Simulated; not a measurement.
# BH2+ (singlet): correlated methods under varied settings at angle H2–B1–H3 = 70.7°

What do other methods and options give for BH2+ (singlet) at this geometry, and how long do they take?

Program: an electronic-structure code, Gaussian basis. Level of theory: the settings change from run to run. These are calculated values, not measurements.

7 further runs of the same task are left out: 1 for a known fault of the program, 4 that didn't finish, 2 set aside as unsound or not needed.

## (1) What is computed

The geometry derives from a PBE0/def2-TZVP stationary point (not a proven minimum). One angle is set to the value named; bond lengths are kept.

3 atoms, charge 1, spin multiplicity 1.

Atoms are counted from 1 here; the program's logs count them from 0.

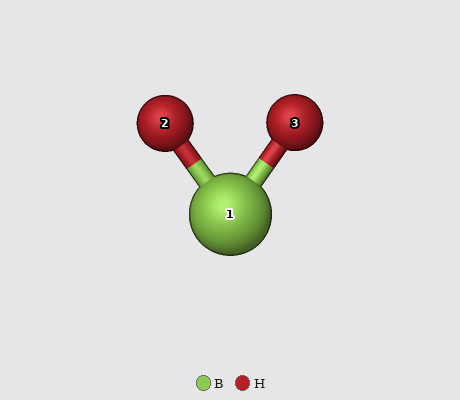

The geometry (boron green, hydrogen red); atoms are numbered from 1 in the order of the file.

## (2) NEVPT2(2,9)/6-31++G**

File in.yaml:

```yaml
crystal:
  periodic: [false, false, false]
  atoms:
    - {symbol: B, position_ang: [-0.151154, 0.000000, 0.000000]}
    - {symbol: H, position_ang: [0.810625, 0.000000, -0.682238]}
    - {symbol: H, position_ang: [0.810625, 0.000000, 0.682238]}
basis:
  gaussian: {orbitals: "6-31++G**"}
total_charge: 1
correlation: {method: sc_nevpt2, electrons: outside_noble_gas, active_space: {window: {electrons: 2, orbitals: 9}}}
scf: {lower_state_search: off}
output: {forces: true}
```

The run is started by

```
> dft run in.yaml --threads 1 --pin off --events-out ev --progress --plain --max-ram 2393MiB
```

Standard output:

```text
Functional definition: HF
  name "HF"
  cite "Fock, Z. Phys. 61, 126 (1930) doi:10.1007/BF01340294"
  parent pbe
  exchange = exact_x
  correlation = 0
these checks for a lower state are left out or cut short: stability, starts, cluster_reference, orbital_swaps, neighbouring_geometries, increment
282 factors; integrals over basis functions are off by at most 8.5e-4 eV
mean field evaluation 1: about -687.5368 eV, gradient 1.2e1 eV
mean field evaluation 2: about -687.5353 eV, gradient 1.2e1 eV
mean field evaluation 4: about -688.1168 eV, gradient 1.1e0 eV
mean field evaluation 8: about -688.1288 eV, gradient 6.7e-4 eV
mean field -688.12882445 eV, -25.2882678680 hartree, gradient 7.0e-7 eV, S^2 0.000000; 0 other end points of the search recorded, 0 dependent functions left out
reference -688.12882445 eV, -25.2882678680 hartree; 3, 3 occupied and 28, 28 virtual orbitals, 282 factors
state -689.14919028 eV, -25.3257656208 hartree
state -689.14919028 eV, -25.3257656208 hartree; corrected -690.04602520 eV, -25.3587236961 hartree
WARN: 1 active orbitals are nearly empty or full. The corrections depend on them more than the energy does, and are more stable in an active space without them
the calculation of the forces begins
WARN: the results are in doubt because the forces break the atoms' symmetry
Total energy: -690.04602520 eV, -25.3587236961 hartree
Atom 0 at    -0.151154     0.000000     0.000000 Å, force     4.337984     0.000000     0.315913 eV/Å
Atom 1 at     0.810625     0.000000    -0.682238 Å, force    -1.946314    -0.000000    -4.934284 eV/Å
Atom 2 at     0.810625     0.000000     0.682238 Å, force    -2.391670    -0.000000     4.618371 eV/Å
Dipole moment:    -0.361911    -0.000000     0.027702 e Å
In doubt: the forces break the atoms' symmetry
Checks for a lower state left out: stability, starts, cluster_reference, orbital_swaps, neighbouring_geometries, increment
```

Run time: 3.5 s. Hardware: 1 thread of Intel Xeon at 2.50GHz, shared host.

From the report: 53 determinants; active occupations 1.94, 0.04, 0.01, 0.01, 0.00, 0.00, 0.00, 0.00, 0.00. Mind the lines of doubt at the end of the log.

## (3) CASSCF(2,6)/def2-SVP

File in.yaml:

```yaml
crystal:
  periodic: [false, false, false]
  atoms:
    - {symbol: B, position_ang: [-0.151154, 0.000000, 0.000000]}
    - {symbol: H, position_ang: [0.810625, 0.000000, -0.682238]}
    - {symbol: H, position_ang: [0.810625, 0.000000, 0.682238]}
basis:
  gaussian: {orbitals: def2-SVP}
total_charge: 1
correlation: {active_space: {window: {electrons: 2, orbitals: 6}}}
output: {forces: true}
```

Same command.

Standard output, cut to the lines that bear on the results:

```text
Functional definition: HF
  name "HF"
  cite "Fock, Z. Phys. 61, 126 (1930) doi:10.1007/BF01340294"
  parent pbe
[...]
248 factors; integrals over basis functions are off by at most 1.3e-3 eV
[...]
mean field -687.54183209 eV, -25.2666962968 hartree, gradient 6.8e-7 eV, S^2 0.000000; 0 other end points of the search recorded, 0 dependent functions left out
reference -687.54183209 eV, -25.2666962968 hartree; 3, 3 occupied and 21, 21 virtual orbitals, 248 factors
state -688.52819668 eV, -25.3029445268 hartree
[...]
WARN: the results are in doubt because the forces break the atoms' symmetry
Total energy: -688.52819668 eV, -25.3029445268 hartree
Atom 0 at    -0.151154     0.000000     0.000000 Å, force     3.603923     0.000000     0.520042 eV/Å
Atom 1 at     0.810625     0.000000    -0.682238 Å, force    -1.435399     0.000000    -5.137234 eV/Å
Atom 2 at     0.810625     0.000000     0.682238 Å, force    -2.168523    -0.000000     4.617193 eV/Å
Dipole moment:    -0.368602     0.000000     0.027038 e Å
In doubt: the forces break the atoms' symmetry
```

It took 1.4 s on 1 thread of Intel Xeon at 2.50GHz, shared host.

From the report: 36 determinants; active occupations 1.94, 0.04, 0.01, 0.01, 0.00, 0.00. The program marks this result as in doubt; its last lines say why.

## (4) CASSCF(2,7)/def2-SVP

in.yaml: that of step 3 with these lines changed.

```diff
@@ -9,3 +9,3 @@
 total_charge: 1
-correlation: {active_space: {window: {electrons: 2, orbitals: 6}}}
+correlation: {active_space: {window: {electrons: 2, orbitals: 7}}}
 output: {forces: true}
```

The command is unchanged.

Standard output, cut to the lines that bear on the results:

```text
Functional definition: HF
  name "HF"
  cite "Fock, Z. Phys. 61, 126 (1930) doi:10.1007/BF01340294"
  parent pbe
[...]
248 factors; integrals over basis functions are off by at most 1.3e-3 eV
[...]
mean field -687.54183209 eV, -25.2666962968 hartree, gradient 6.8e-7 eV, S^2 0.000000; 0 other end points of the search recorded, 0 dependent functions left out
reference -687.54183209 eV, -25.2666962968 hartree; 3, 3 occupied and 21, 21 virtual orbitals, 248 factors
state -688.53843491 eV, -25.3033207750 hartree
[...]
WARN: the results are in doubt because the forces break the atoms' symmetry
Total energy: -688.53843491 eV, -25.3033207750 hartree
Atom 0 at    -0.151154     0.000000     0.000000 Å, force     3.614129     0.000000     0.514147 eV/Å
Atom 1 at     0.810625     0.000000    -0.682238 Å, force    -1.444658     0.000000    -5.136048 eV/Å
Atom 2 at     0.810625     0.000000     0.682238 Å, force    -2.169472    -0.000000     4.621901 eV/Å
Dipole moment:    -0.369194     0.000000     0.026669 e Å
In doubt: the forces break the atoms' symmetry
```

Run time: 2.9 s. Hardware: 1 thread of Intel Xeon at 2.50GHz, shared host.

From the report: 49 determinants; active occupations 1.94, 0.04, 0.01, 0.01, 0.00, 0.00, 0.00. Mind the lines of doubt at the end of the log.

## (5) MP2 on RHF/pcseg-2

in.yaml: that of step 4 with these lines changed.

```diff
@@ -7,5 +7,6 @@
 basis:
-  gaussian: {orbitals: def2-SVP}
+  gaussian: {orbitals: pcseg-2}
 total_charge: 1
-correlation: {active_space: {window: {electrons: 2, orbitals: 7}}}
-output: {forces: true}
+magnetization: {spin_polarized: false}
+correlation: {method: mp2, electrons: all}
+accuracy: high
```

The command is unchanged.

Standard output:

```text
Functional definition: HF
  name "HF"
  cite "Fock, Z. Phys. 61, 126 (1930) doi:10.1007/BF01340294"
  parent pbe
  exchange = exact_x
  correlation = 0
942 factors; integrals over basis functions are off by at most 2.9e-9 eV
mean field evaluation 1: about -687.6581 eV, gradient 1.3e1 eV
mean field evaluation 2: about -687.6549 eV, gradient 1.3e1 eV
mean field evaluation 4: about -688.2669 eV, gradient 1.1e0 eV
mean field evaluation 8: about -688.2795 eV, gradient 9.1e-4 eV
mean field -688.27954169 eV, -25.2938066243 hartree, gradient 1.7e-8 eV, S^2 0.000000; 0 other end points of the search recorded, 0 dependent functions left out; unrestricted orbitals would lower it
mean field evaluation 16: about -688.6360 eV, gradient 2.3e0 eV
reference -688.27954169 eV, -25.2938066243 hartree; 3, 3 occupied and 55, 55 virtual orbitals, 942 factors
second order -2.22118680 eV of doubles, -0.00000000 eV of singles
Total energy: -690.50072848 eV, -25.3754337336 hartree
```

It took 1.5 s on 1 thread of Intel Xeon at 2.50GHz, shared host.

## (6) CCSD(T)/6-31G*

in.yaml: that of step 5 with these lines changed.

```diff
@@ -7,6 +7,6 @@
 basis:
-  gaussian: {orbitals: pcseg-2}
+  gaussian: {orbitals: "6-31G*"}
 total_charge: 1
-magnetization: {spin_polarized: false}
-correlation: {method: mp2, electrons: all}
-accuracy: high
+magnetization: {spin_polarized: true, initial_magnetization: 0}
+hamiltonian: {xc: {name: r2SCAN}}
+correlation: {method: ccsd_t, electrons: all}
```

The command is unchanged.

Standard output, cut to the lines that bear on the results:

```text
Functional definition: r2SCAN
  name "r2SCAN"
  cite "Furness, Kaplan, Ning, Perdew & Sun, J. Phys. Chem. Lett. 11, 8208 (2020) doi:10.1021/acs.jpclett.0c02405"
  cite "Furness, Kaplan, Ning, Perdew & Sun, J. Phys. Chem. Lett. 11, 9248 (2020) doi:10.1021/acs.jpclett.0c03077"
  parent r2scan
[...]
203 factors; integrals over basis functions are off by at most 6.0e-4 eV
[...]
mean field -692.46675133 eV, -25.4476837404 hartree, gradient 3.6e-6 eV, S^2 0.746390; 7 other end points of the search recorded, 0 dependent functions left out
reference -688.40734121 eV, -25.2985031702 hartree; 3, 3 occupied and 16, 16 virtual orbitals, 203 factors
second order -1.37135125 eV of doubles, -0.06370926 eV of singles
cycle   1  -1.73519572 eV  change   -3.0e-1 eV  update   4.7e-2
[...]
cycle  14  -1.92921221 eV  change    3.2e-6 eV  update   5.0e-6
perturbative correction -0.04161355 eV, -0.0015292698 hartree
Total energy: -690.37816698 eV, -25.3709296812 hartree
```

Run time: 8.5 s. Hardware: 1 thread of Intel Xeon at 2.50GHz, shared host.

From the report: ⟨S²⟩ of the determinant 0.746 (pure singlet: 0.00); correlation -1.9708 eV; T1 0.014; largest double amplitude 0.18. The determinant is far from a pure spin state, so its energy mixes those of several spin states (harmless only where they are near-degenerate, as at dissociation). The orbitals are Kohn-Sham ones, so correlation energy and T1 don't compare with those on Hartree-Fock orbitals.

## (7) CCSD(T) on UHF/pcseg-2

in.yaml: that of step 6 with these lines changed.

```diff
@@ -7,6 +7,5 @@
 basis:
-  gaussian: {orbitals: "6-31G*"}
+  gaussian: {orbitals: pcseg-2}
 total_charge: 1
 magnetization: {spin_polarized: true, initial_magnetization: 0}
-hamiltonian: {xc: {name: r2SCAN}}
-correlation: {method: ccsd_t, electrons: all}
+correlation: {method: ccsd_t, electrons: valence}
```

The command is unchanged.

Standard output, cut to the lines that bear on the results:

```text
Functional definition: HF
  name "HF"
  cite "Fock, Z. Phys. 61, 126 (1930) doi:10.1007/BF01340294"
  parent pbe
[...]
329 factors; integrals over basis functions are off by at most 1.2e-3 eV
[...]
mean field -688.78182635 eV, -25.3122652453 hartree, gradient 4.1e-8 eV, S^2 0.918788; 17 other end points of the search recorded, 0 dependent functions left out
determinant -688.78182635 eV, -25.3122652453 hartree, with singles and doubles -690.91913008 eV, -25.3908097085 hartree
determinant -688.77988877 eV, -25.3121940404 hartree, with singles and doubles -690.85734528 eV, -25.3885391592 hartree
determinant -688.77936729 eV, -25.3121748766 hartree, with singles and doubles -691.07115175 eV, -25.3963964018 hartree
determinant -688.27954523 eV, -25.2938067546 hartree, with singles and doubles -691.03962230 eV, -25.3952377162 hartree
[...]
determinant -688.77988877 eV, -25.3121940404 hartree, with singles and doubles -690.83126795 eV, -25.3875808349 hartree
determinant -688.77936729 eV, -25.3121748766 hartree, with singles and doubles -691.01279355 eV, -25.3942517778 hartree
determinant -688.27954523 eV, -25.2938067546 hartree, with singles and doubles -690.94386007 eV, -25.3917185191 hartree
[...]
1 core orbitals not correlated: weight in the atoms' cores, before any rotation towards them, 1.000 or more for the frozen orbitals, at most 0.000 for the correlated occupied ones
reference -688.77936719 eV, -25.3121748730 hartree; 2, 2 occupied and 55, 55 virtual orbitals, 329 factors
second order -1.68366668 eV of doubles, -0.00000000 eV of singles
cycle   1  -2.23342785 eV  change   -1.6e-6 eV  update   8.3e-4
[...]
cycle   9  -2.23342915 eV  change    4.2e-8 eV  update   2.3e-6
perturbative correction -0.04576383 eV, -0.0016817898 hartree
WARN: the results are in doubt because among natural orbitals full CI differs from the method by +0.099 eV
Total energy: -691.05856017 eV, -25.3959336701 hartree
In doubt: among natural orbitals full CI differs from the method by +0.099 eV
```

Run time: 24 s. Hardware: 1 thread of Intel Xeon at 2.50GHz, shared host.

From the report: ⟨S²⟩ of the determinant 0.731 (pure singlet: 0.00); correlation -2.2792 eV; T1 0.024; largest double amplitude 0.11. The determinant is far from a pure spin state, so its energy mixes those of several spin states (harmless only where they are near-degenerate, as at dissociation). The program marks this result as in doubt; its last lines say why.

## (8) The runs in one table

 † marks a result that the program doubts.

```tsv
level	correlated	functions	energy (eV)	time
NEVPT2(2,9)/6-31++G** †	outside noble gas	31	-690.0460	3.5 s
CASSCF(2,6)/def2-SVP †		24	-688.5282	1.4 s
CASSCF(2,7)/def2-SVP †		24	-688.5384	2.9 s
MP2 on RHF/pcseg-2	all	58	-690.5007	1.5 s
CCSD(T)/6-31G* (on r2SCAN orbitals)	all	19	-690.3782	8.5 s
CCSD(T) on UHF/pcseg-2 †	valence	58	-691.0586	24 s
```

## (9) Outcome

| quantity | value |
| --- | --- |
| runs | 6 |
| quickest | CASSCF(2,6)/def2-SVP †, 1.4 s |
| slowest | CCSD(T) on UHF/pcseg-2 †, 24 s |

What this shows: Total energies in different bases, with other cores or another treatment of relativity can't be set against each other. CCSD(T) on UHF/pcseg-2 † took 17 times as long as CASSCF(2,6)/def2-SVP †; the jobs differ in more than the method.
